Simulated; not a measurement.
# Relaxation around Ge on the Al site in Al₂O₃

Ge on the Al site in Al₂O₃, a crystal with space group R3̄c: charge state −1, in a supercell of 80 atoms. The atoms were relaxed with PBEsol.

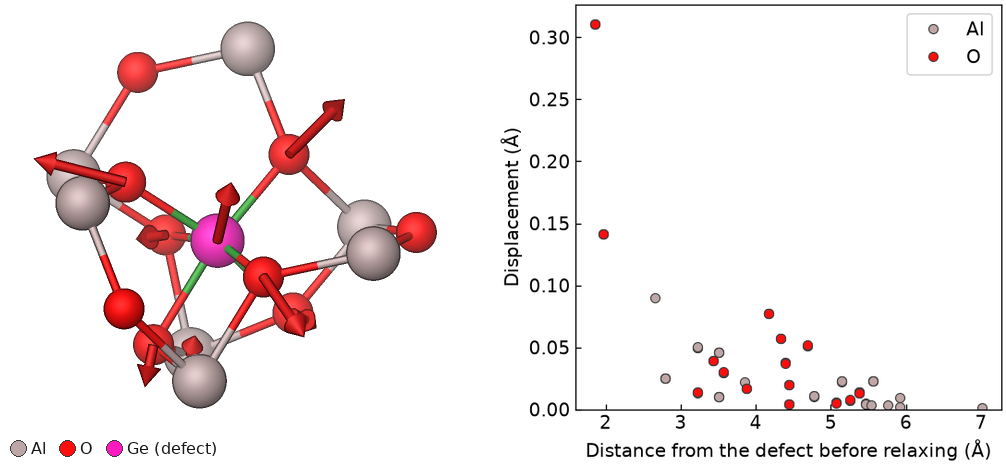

Left: the surroundings of the defect before relaxing, with arrows 5 times as long as the displacements. Right: how far each other atom moves.

The nearest neighbours of the Ge atom are six O. Their distance from it grows from 1.92 to 2.18 Å on average. Ge itself leaves the site's centre by 0.27 Å. The largest displacement of another atom is 0.31 Å; beyond 4.8 Å, half the shortest distance between a defect and its periodic image, no atom moves by more than 0.03 Å.

Measured cost: 76 s on 4 threads of Arm Neoverse V1, shared host (relaxation of atoms, PBEsol, Al31GeO48, 80 atoms, charge -1, k-mesh 1×1×1, cutoff 420 eV).
